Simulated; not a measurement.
## RbTh₂Se₆: geometry relaxation (part 1 of 2)

RbTh₂Se₆ (Immm, 9 atoms in the cell), computed with DFT PBE, scalar-relativistic, plane waves, PAW, no spin polarisation.

The structure derives from a Materials Project entry. Figures and captions count atoms from 1; the log counts them from 0 in places.

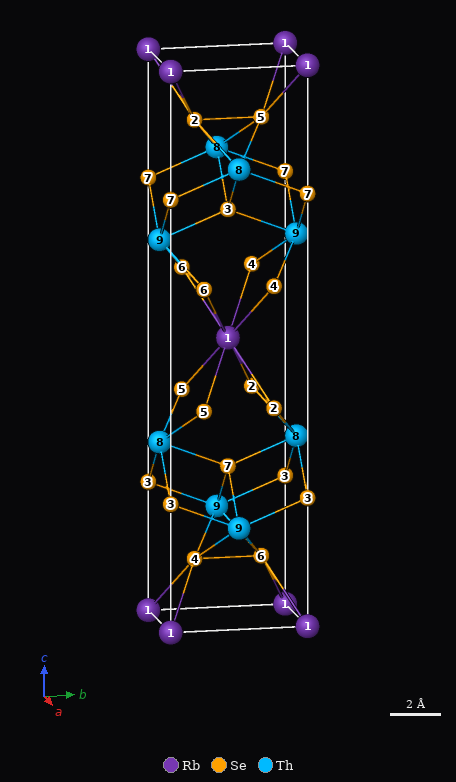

The starting structure (ball-and-stick view of the cell 2 times as large as that of the calculation, set on its symmetry axes, seen slightly off an axis; atoms are numbered from 1 in the order of the input).

**Input file**
```yaml
crystal:
  lattice:
    - [-2.1270089987, 2.8039015712, 11.5102082771]
    - [2.1270089987, -2.8039015712, 11.5102082771]
    - [2.1270089987, 2.8039015712, -11.5102082771]
  atoms:
    - { symbol: Rb, position: [0.0, 0.0, 0.0] }
    - { symbol: Se, position: [0.1467865697, 0.391178117, 0.7556084526] }
    - { symbol: Se, position: [0.2288000447, 0.2288000447, 0.0] }
    - { symbol: Se, position: [0.3644303356, 0.608821883, 0.7556084526] }
    - { symbol: Se, position: [0.6355696644, 0.391178117, 0.2443915474] }
    - { symbol: Se, position: [0.8532134303, 0.608821883, 0.2443915474] }
    - { symbol: Se, position: [0.7711999553, 0.7711999553, 0.0] }
    - { symbol: Th, position: [0.3197864457, 0.8197864457, 0.5] }
    - { symbol: Th, position: [0.6802135543, 0.1802135543, 0.5] }
basis:
  ecutwfc: 420
  ecutrho_ratio: 4
kpoints:
  mp_grid: { grid: [8, 8, 8] }
hamiltonian:
  xc: pbe
scf:
  occupations: { method: gaussian, width: 0.05 }
output:
  forces: true
  stress: true
  eigenvalues: true
relax:
  f_tol: 0.01
  max_steps: 40
  cell: { stress_tol: 0.1, fix: [volume] }
```

Run on 8 threads of Arm Neoverse V2, 24 GiB of memory available, shared host.

Launch command:
```bash
dft run input.yaml --threads 8 --pin off --max-ram 12288MiB --backend cpu --events-out ev --progress --plain --runs-dir out
```

**Output**
```
basis.fft_grid_basis auto: the FFT boxes are laid along the combinations [[1, 0, 1], [0, 1, 1], [0, 0, 1]] of the cell's own vectors, 5.608, 4.254 and 12.036 Å long. The dense box has 40×30×81 points. Along the cell's own vectors, as sized, it would have 81×81×81, 5.47 times as many. Of the 8 symmetry operations that the crystal satisfies within crystal.symmetry.tolerance (time reversal apart; of a slab, those that keep its plane) the dense box along the cell's own vectors carries 8, and the one as laid loses 6 of those. basis.fft_grid_basis: typed keeps the cell's own vectors: state it where this run's energies or levels are differenced outside the engine with another run's, or held beside a run that keeps those vectors.
Engine: dft, aarch64-unknown-linux-gnu
Pseudopotentials: kind: paw
Pseudopotential: Rb, paw, valence charge 9, recommended cutoff 420 eV (normal), Rb.paw
Pseudopotential: Se, paw, valence charge 16, recommended cutoff 420 eV (normal), Se.paw
Pseudopotential: Th, paw, valence charge 12, recommended cutoff 420 eV (normal), Th.paw
Functional definition: PBE
  parameter kappa = 0.804
  parameter beta = 0.06672455060314922
  exchange = pbe_x(kappa = kappa, mu = beta*pi^2/3)
  correlation = pbe_c(beta = beta)
Crystal: 9 atoms, lattice volume = 274.584 Å³
Basis set: ecut = 420 eV, 5357 PW (Γ), FFT grids on a1+a3, a2+a3, a3, exchange–correlation on 80×60×162 points (8 copies of the dense FFT grid, shifted against one another)
Bands: 78, of which v1, the nominal top of the filled ones, is band 65 counted from 1 (64 counted from 0)
Symmetry: 8 space group operations
Space group: Immm (ITA 71), of the structure as read, at distance tolerance 6.5e-5 Å
k-points: 95 of 512
Non-local potential: Rb, projectors of the file, l = 0: 3, l = 1: 2, l = 2: 2
Non-local potential: Se, projectors of the file, l = 0: 2, l = 1: 2, l = 2: 3, l = 3: 1
Non-local potential: Th, projectors of the file, l = 0: 3, l = 1: 2, l = 2: 2, l = 3: 3
PAW form: soft (Blöchl's): semilocal exchange-correlation on the pseudo side does not see the compensation charge
PAW one-centre angular grid: Rb, 110 points (default); XC on 64 Gauss nodes
PAW one-centre angular grid: Se, 590 points (default); XC on 64 Gauss nodes
PAW one-centre angular grid: Th, 590 points (default); XC on 64 Gauss nodes
Initial density: superposition of atomic densities (neutral atoms: chi_scale 0, normalization atom), corrected by the library's trained network
Initial wavefunctions: pseudopotential atomic-orbital guess
Functional: x = pbe(κ = 0.804, μ = 0.2195149727645171), c = pbe(β = 0.06672455060314922)
SCF iter   1: F=—  HF=-62562.400009 eV  |F-HF|=—  |Δ(HF+E_count)|=         —  Δρ=4.34e-3  dr2=3.67e-2  ethr=1.77e-3  ⟨swp⟩=6.1  Hψ=25204  notcnv=0  defer=48
preconditioner: auto → LDOS  [metal: Δε(μ)=0.005 eV  Ē_g=10.236 eV  σ=0.050 eV  W_gap=0.06  n_scr=62 (ndim 8)  ℏωp=17.8 eV  f_vac=0.108  D(μ)=6.18/eV (n_scr^D=42)  β→1.0]
SCF iter   2: F=—  HF=-62562.418305 eV  |F-HF|=—  |Δ(HF+E_count)|=   1.83e-2  Δρ=9.04e-4  dr2=6.58e-3  ethr=2.85e-5  ⟨swp⟩=2.1  Hψ=12456  notcnv=0  defer=638
SCF iter   3: F=—  HF=-62562.417666 eV  |F-HF|=—  |Δ(HF+E_count)|=   6.38e-4  Δρ=4.56e-4  dr2=2.25e-3  ethr=5.10e-6  ⟨swp⟩=2.3  Hψ=12737  notcnv=0  defer=638
SCF iter   4: F=—  HF=-62562.417328 eV  |F-HF|=—  |Δ(HF+E_count)|=   3.38e-4  Δρ=1.70e-4  dr2=2.76e-4  ethr=1.74e-6  ⟨swp⟩=2.0  Hψ=8514  notcnv=0  defer=638
SCF iter   5: F=—  HF=-62562.417280 eV  |F-HF|=—  |Δ(HF+E_count)|=   4.77e-5  Δρ=3.95e-5  dr2=2.00e-5  ethr=2.14e-7  ⟨swp⟩=2.0  Hψ=8348  notcnv=0  defer=638
SCF iter   6: F=—  HF=-62562.417220 eV  |F-HF|=—  |Δ(HF+E_count)|=   6.01e-5  Δρ=1.03e-5  dr2=7.25e-7  ethr=1.55e-8  ⟨swp⟩=2.0  Hψ=8512  notcnv=0  defer=638
SCF iter   7: F=-62562.417220 eV  HF=-62562.417220 eV  |F-HF|=2.90e-9  |Δ(HF+E_count)|=   1.77e-8  Δρ=2.51e-6  dr2=2.61e-8  ethr=7.75e-11  ⟨swp⟩=10.7  Hψ=35185  notcnv=0
SCF 1 converged in 7 iterations: F = -62562.417220 eV  dr2 = 2.61e-8
  greatest PAW one-centre occupation: 1.000 electrons in one spin orbital (limit 2), on the Se atom at site 5 (counted from 0), in its partial waves of l = 2
relax step   1: F+E_penalty+E_count = -62562.41722042 eV  Δ(F+E_penalty+E_count) = +0.000e0 eV  max|allowed force component| = 2.099e-2 eV/Å  Δτ_max = 0.0000 Å  P = -0.008 GPa  Ω = 274.584 Å³  fix = [volume]  reactions: volume -0.008 GPa  (7 SCF iters, dr2 threshold 1.00e-7 eV, accepted)
Basis set: ecut = 420 eV, 5365 PW (Γ), FFT grids on a1+a3, a2+a3, a3, exchange–correlation on 80×60×162 points (8 copies of the dense FFT grid, shifted against one another)
Initial density: handed on by an earlier stage of this run
Initial wavefunctions: those handed on with the density
iter 1 solved again at ethr=2.33e-7 eV; its pass at ethr=3.10e-3 eV (dr2=3.01e-4 eV) is discarded
SCF iter   1: F=—  HF=-62562.417511 eV  |F-HF|=—  |Δ(HF+E_count)|=         —  Δρ=3.41e-4  dr2=2.95e-4  ethr=2.33e-7  ⟨swp⟩=2.9  Hψ=32573  notcnv=0
preconditioner: auto → LDOS  [metal: Δε(μ)=0.005 eV  Ē_g=10.221 eV  σ=0.050 eV  W_gap=0.06  n_scr=62 (ndim 8)  ℏωp=17.8 eV  f_vac=0.109  D(μ)=6.19/eV (n_scr^D=42)  β→1.0]
SCF iter   2: F=—  HF=-62562.417465 eV  |F-HF|=—  |Δ(HF+E_count)|=   4.65e-5  Δρ=1.72e-4  dr2=1.38e-4  ethr=2.29e-7  ⟨swp⟩=2.0  Hψ=13556  notcnv=0
SCF iter   3: F=—  HF=-62562.417429 eV  |F-HF|=—  |Δ(HF+E_count)|=   3.58e-5  Δρ=2.49e-5  dr2=3.43e-6  ethr=1.07e-7  ⟨swp⟩=2.0  Hψ=9911  notcnv=0
SCF iter   4: F=—  HF=-62562.417354 eV  |F-HF|=—  |Δ(HF+E_count)|=   7.50e-5  Δρ=8.96e-6  dr2=4.12e-7  ethr=2.66e-9  ⟨swp⟩=3.0  Hψ=13516  notcnv=0
SCF iter   5: F=—  HF=-62562.417354 eV  |F-HF|=—  |Δ(HF+E_count)|=   1.85e-8  Δρ=3.14e-6  dr2=5.48e-8  ethr=3.20e-10  ⟨swp⟩=2.0  Hψ=10412  notcnv=0
SCF iter   6: F=-62562.417354 eV  HF=-62562.417354 eV  |F-HF|=1.46e-9  |Δ(HF+E_count)|=   8.91e-9  Δρ=1.02e-6  dr2=3.96e-9  ethr=2.13e-11  ⟨swp⟩=7.1  Hψ=29096  notcnv=0
SCF 2 converged in 6 iterations: F = -62562.417354 eV  dr2 = 3.96e-9
relax step   2: F+E_penalty+E_count = -62562.41735416 eV  Δ(F+E_penalty+E_count) = -1.337e-4 eV  max|allowed force component| = 4.277e-2 eV/Å  Δτ_max = 0.0045 Å  P = +0.014 GPa  Ω = 274.584 Å³  energy of the carried Pulay correction = +5.470e-18 eV  fix = [volume]  reactions: volume +0.014 GPa  (6 SCF iters, dr2 threshold 2.75e-8 eV, accepted)
iter 1 solved again at ethr=1.66e-7 eV; its pass at ethr=3.10e-3 eV (dr2=2.15e-4 eV) is discarded
SCF iter   1: F=—  HF=-62562.417722 eV  |F-HF|=—  |Δ(HF+E_count)|=         —  Δρ=2.27e-4  dr2=2.15e-4  ethr=1.66e-7  ⟨swp⟩=2.1  Hψ=26920  notcnv=0
preconditioner: auto → LDOS  [metal: Δε(μ)=0.005 eV  Ē_g=10.221 eV  σ=0.050 eV  W_gap=0.06  n_scr=62 (ndim 8)  ℏωp=17.8 eV  f_vac=0.109  D(μ)=6.21/eV (n_scr^D=42)  β→1.0]
SCF iter   2: F=—  HF=-62562.417714 eV  |F-HF|=—  |Δ(HF+E_count)|=   8.37e-6  Δρ=1.53e-4  dr2=1.66e-4  ethr=1.66e-7  ⟨swp⟩=2.0  Hψ=13556  notcnv=0
SCF iter   3: F=—  HF=-62562.417673 eV  |F-HF|=—  |Δ(HF+E_count)|=   4.05e-5  Δρ=1.76e-5  dr2=1.01e-6  ethr=1.28e-7  ⟨swp⟩=2.0  Hψ=10361  notcnv=0
SCF iter   4: F=—  HF=-62562.417603 eV  |F-HF|=—  |Δ(HF+E_count)|=   7.02e-5  Δρ=6.47e-6  dr2=2.20e-7  ethr=8.86e-11  ⟨swp⟩=8.8  Hψ=36140  notcnv=0
SCF iter   5: F=-62562.417603 eV  HF=-62562.417603 eV  |F-HF|=9.50e-9  |Δ(HF+E_count)|=   1.52e-8  Δρ=2.18e-6  dr2=2.46e-8  ethr=8.86e-11  ⟨swp⟩=4.2  Hψ=23950  notcnv=0
SCF 3 converged in 5 iterations: F = -62562.417603 eV  dr2 = 2.46e-8
relax step   3: F+E_penalty+E_count = -62562.41760281 eV  Δ(F+E_penalty+E_count) = -2.486e-4 eV  max|allowed force component| = 4.062e-3 eV/Å  Δτ_max = 0.0031 Å  P = -0.000 GPa  Ω = 274.584 Å³  energy of the carried Pulay correction = +1.641e-17 eV  fix = [volume]  reactions: volume -0.000 GPa  (5 SCF iters, dr2 threshold 1.14e-7 eV, accepted)
Initial wavefunctions: pseudopotential atomic-orbital guess (no wavefunctions were taken with the density)
iter 1 solved again at ethr=6.02e-8 eV; its pass at ethr=3.10e-3 eV (dr2=7.76e-5 eV) is discarded
SCF iter   1: F=—  HF=-62562.416346 eV  |F-HF|=—  |Δ(HF+E_count)|=         —  Δρ=1.01e-4  dr2=6.55e-7  ethr=6.02e-8  ⟨swp⟩=4.1  Hψ=49363  notcnv=0
preconditioner: auto → LDOS  [metal: Δε(μ)=0.005 eV  Ē_g=10.220 eV  σ=0.050 eV  W_gap=0.06  n_scr=62 (ndim 8)  ℏωp=17.8 eV  f_vac=0.109  D(μ)=6.20/eV (n_scr^D=42)  β→1.0]
SCF iter   2: F=—  HF=-62562.417606 eV  |F-HF|=—  |Δ(HF+E_count)|=   1.26e-3  Δρ=2.99e-6  dr2=1.02e-7  ethr=5.08e-10  ⟨swp⟩=3.0  Hψ=14458  notcnv=0
SCF iter   3: F=—  HF=-62562.417606 eV  |F-HF|=—  |Δ(HF+E_count)|=   1.05e-7  Δρ=2.23e-6  dr2=4.53e-8  ethr=7.92e-11  ⟨swp⟩=2.4  Hψ=11682  notcnv=0
SCF iter   4: F=—  HF=-62562.417606 eV  |F-HF|=—  |Δ(HF+E_count)|=   2.99e-8  Δρ=5.59e-7  dr2=2.80e-9  ethr=3.51e-11  ⟨swp⟩=2.0  Hψ=9564  notcnv=0
SCF iter   5: F=—  HF=-62562.417606 eV  |F-HF|=—  |Δ(HF+E_count)|=  1.96e-10  Δρ=2.44e-7  dr2=4.01e-10  ethr=2.17e-12  ⟨swp⟩=2.0  Hψ=10506  notcnv=0
SCF iter   6: F=-62562.417606 eV  HF=-62562.417606 eV  |F-HF|=6.55e-11  |Δ(HF+E_count)|=    0.00e0  Δρ=7.48e-8  dr2=4.41e-11  ethr=1.00e-12  ⟨swp⟩=4.9  Hψ=25930  notcnv=0
SCF 4 converged in 6 iterations: F = -62562.417606 eV  dr2 = 4.41e-11
relax step   4: F+E_penalty+E_count = -62562.41760632 eV  Δ(F+E_penalty+E_count) = -3.516e-6 eV  max|allowed force component| = 4.069e-3 eV/Å  Δτ_max = 0.0000 Å  P = -0.000 GPa  Ω = 274.584 Å³  fix = [volume]  reactions: volume -0.000 GPa  stress off target by 9.03e-3 GPa on what of the cell is left free  SCF on the basis re-selected at this cell (its energy is not comparable with the rows above)  (6 SCF iters)
```

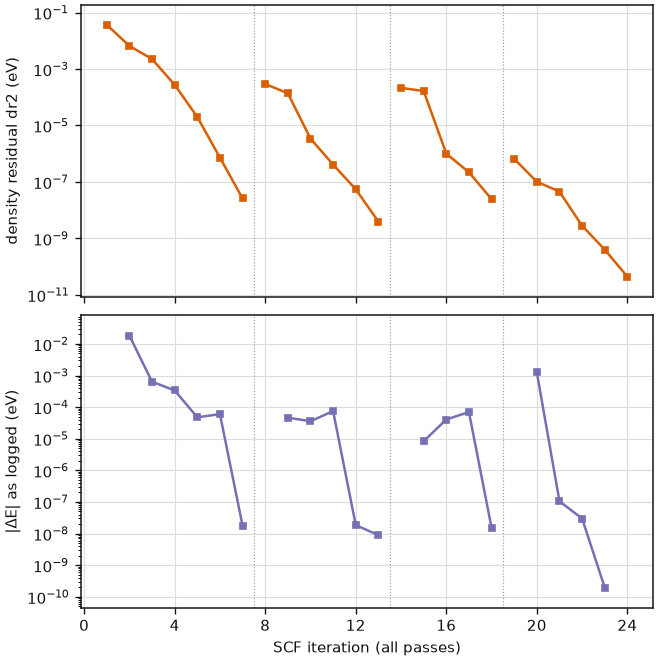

Convergence of the self-consistent field: density residual dr2 and size of the energy change against the SCF iteration. The dotted lines part the SCF passes of the relaxation: geometry steps, rejected trials and re-solves on a re-selected basis. The passes take 7, 6, 5 and 6 iterations.

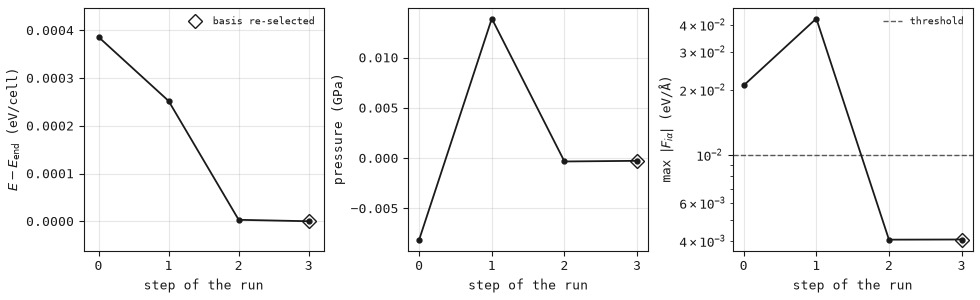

Progress of the relaxation, step by step (the first geometry is step 0 here and step 1 in the log). The largest moves relative to the cell, 0.005 Å, are those of Se3 and Se7. Largest moves by element: Se 0.005 Å, Th 0.001 Å. Rb stays in place. The space group stays Immm (No. 71). After 2 geometry steps the energy has fallen by 0.4 meV per cell of the calculation. Largest force component: 0.021 eV/Å at the start, 0.0041 eV/Å at the end. The pressure goes from −0.01 to 0.00 GPa. A last SCF at the same geometry on a re-selected plane-wave basis shifts the energy by next to nothing (0.0 meV per cell of the calculation). (Atoms are counted from 1 in the order of the input.)

```
basis re-selected at this cell: Δ(F+E_penalty+E_count) = -3.516e-6 eV, ΔP = +0.000 GPa vs the last step (what re-selecting the basis moved, of the pressure what is left beyond the Pulay correction that the steps carried, after the strain that the cell walked since its last selection, with what the two solves' SCF thresholds leave and, on support functions, any second-order correction that the steps lacked; it is no measure of the basis error at this ecutwfc). This SCF's stress stands 9.03e-3 GPa from its target on what of the cell is left free (relax.cell.stress_tol is 1.00e-1 GPa) and its largest allowed force component is 4.07e-3 eV/Å (relax.f_tol is 1.00e-2 eV/Å): within both
SCF converged after 6 iterations
Free energy (F): -62562.417606 eV
Harris-Foulkes:  -62562.417606 eV  (|F-HF|=6.55e-11)
Internal energy: -62562.409851 eV  (E = F + TS)
E sigma→0 (E₀):  -62562.413729 eV
Entropy (-TS):   -0.007755 eV (-0.862 meV/atom)
Fermi energy:    8.432422 eV
```

Run time: the PBE fixed-volume relaxation behind this (9 atoms in its input) needed 51 s of wall time on 8 threads of Arm Neoverse V2. The machine was shared, so the time is rough. The program was a development build.
